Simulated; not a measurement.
# HfO₂: reading a Seebeck plot

HfO₂ in the cubic space group Fm3̄m, with a = 5.115 Å. Bands from Quantum ESPRESSO (LDA, 16 × 16 × 16 k-points) were interpolated to a fine mesh. The Boltzmann equation is solved for rigid bands with a constant relaxation time τ.

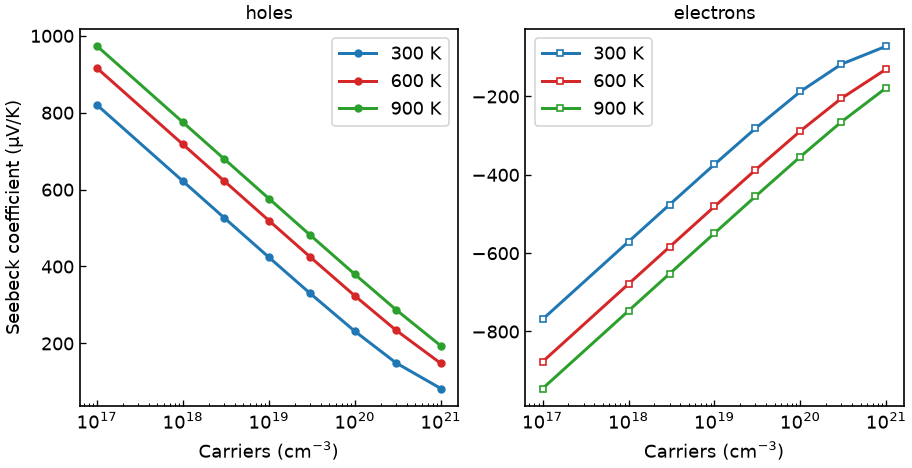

**Which carriers give the larger |S| at 300 K and 10²⁰ cm⁻³?** Holes: 231 µV/K against 188 µV/K.

**What is S of electrons at 10¹⁹ cm⁻³ and 300 K?** About −374 µV/K.

**What does heating to 900 K do to it?** |S| rises to 549 µV/K.

**Why does |S| fall with doping?** More carriers bring the Fermi level closer to the band of the electrons or into it, so that each carries less energy relative to the Fermi level.

Spin–orbit coupling is left out; it would split the bands at the edges, which can change the curves for holes most. Pure HfO₂ takes this form only at high temperature.

Unless a measurement is named, the values are calculated.

Measured cost of this study's runs, whether or not they are used above (LDA, HfO2, 3 atoms), on shared hosts:

| program | run | k-mesh | cutoff | dense mesh | hardware | runs | wall time |
| --- | --- | --- | --- | --- | --- | --- | --- |
| Quantum ESPRESSO's pw.x | SCF | 6×6×6 | 84 Ry | – | 4 MPI ranks of Intel Xeon 6975P-C (Granite Rapids) | 5 | 4.7 to 16 s each |
| Quantum ESPRESSO's pw.x | SCF | 8×8×8 | 84 Ry | – | 4 MPI ranks of Intel Xeon 6975P-C (Granite Rapids) | 1 | 11 s |
| Quantum ESPRESSO's pw.x | states at fixed density | 20×20×20 | 84 Ry | 20×20×20 | 4 MPI ranks of Intel Xeon 6975P-C (Granite Rapids) | 1 | 22 s |
| Quantum ESPRESSO's pw.x | bands at fixed density | – | 84 Ry | – | 4 MPI ranks of Intel Xeon 6975P-C (Granite Rapids) | 9 | 2.5 to 26 s each |
| Quantum ESPRESSO's pw.x | relaxation of atoms | 6×6×6 | 84 Ry | – | 4 MPI ranks of Intel Xeon 6975P-C (Granite Rapids) | 2 | 23 to 35 s each |
| Quantum ESPRESSO's ph.x | phonons by linear response | 8×8×8 | 84 Ry | – | 4 MPI ranks of Intel Xeon 6975P-C (Granite Rapids) | 1 | 1.9 min |
| Quantum ESPRESSO's dynmat.x | zone-centre modes, IR and Raman | 8×8×8 | 84 Ry | – | 1 thread of Intel Xeon 6975P-C (Granite Rapids) | 2 | 0.66 to 0.67 s each |
| Quantum ESPRESSO's pw.x | SCF | 8×8×8 | 45 Ry | – | 4 MPI ranks of Intel Xeon 6975P-C (Granite Rapids) | 1 | 5.4 s |
| Quantum ESPRESSO's pw.x | states at fixed density | 16×16×16 | 45 Ry | 16×16×16 | 4 MPI ranks of Intel Xeon 6975P-C (Granite Rapids) | 1 | 5.8 s |
| Quantum ESPRESSO's pw.x | bands at fixed density | – | 45 Ry | – | 4 MPI ranks of Intel Xeon 6975P-C (Granite Rapids) | 3 | 2.6 to 10 s each |

Each time is that of one step. Some steps read the files of earlier runs, which need not all be listed here.

[This study's Quantum ESPRESSO runs used version 7.5.]
